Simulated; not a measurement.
# How electrons decay in SnPbO₃

SnPbO₃, cubic, space group Pm3̄m (No. 221); a = 4.128 Å. The states were computed for this cell by PBE. Shown are waves along the normal of the (110) plane, without any component across it: on the right those that travel, on the left how fast the others decay. Energies count from the highest filled level.

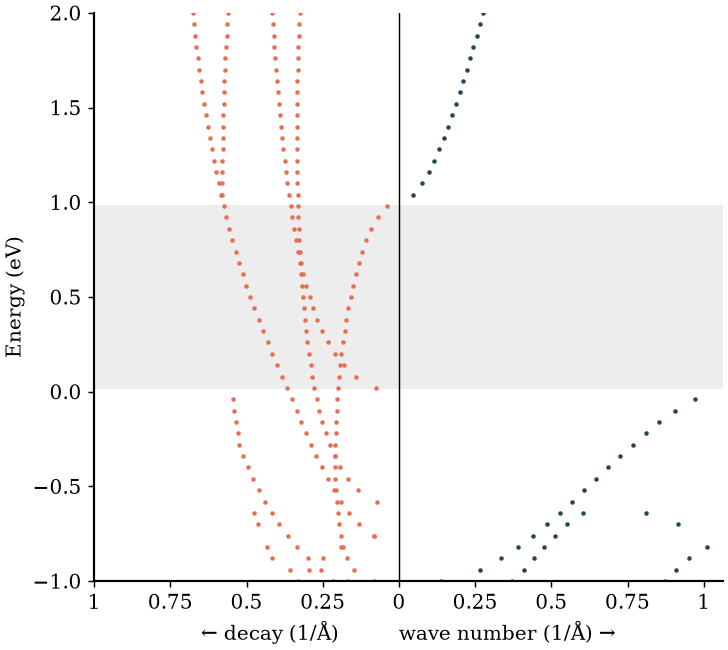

In the shaded range no wave travels along this direction; there every state dies off. The slowest one falls off by a factor e over 5.3 Å where it decays the fastest, 0.2 eV above the lower edge of that range. The chance to tunnel goes with the square of the amplitude: a layer 1.0 nm thick passes of the order of exp(−2 × 0.19 × 10) = 0.02 of the waves at that energy. PBE makes the gap too small as a rule, and with it the decay. Whether SnPbO₃ takes this structure at room conditions isn't tested here.

The run (SCF and transmission, PBE, SnPbO3, 5 atoms, k-mesh 8×8×8, cutoff 420 eV) took 52 s on 2 threads of Arm Neoverse N1, shared host.
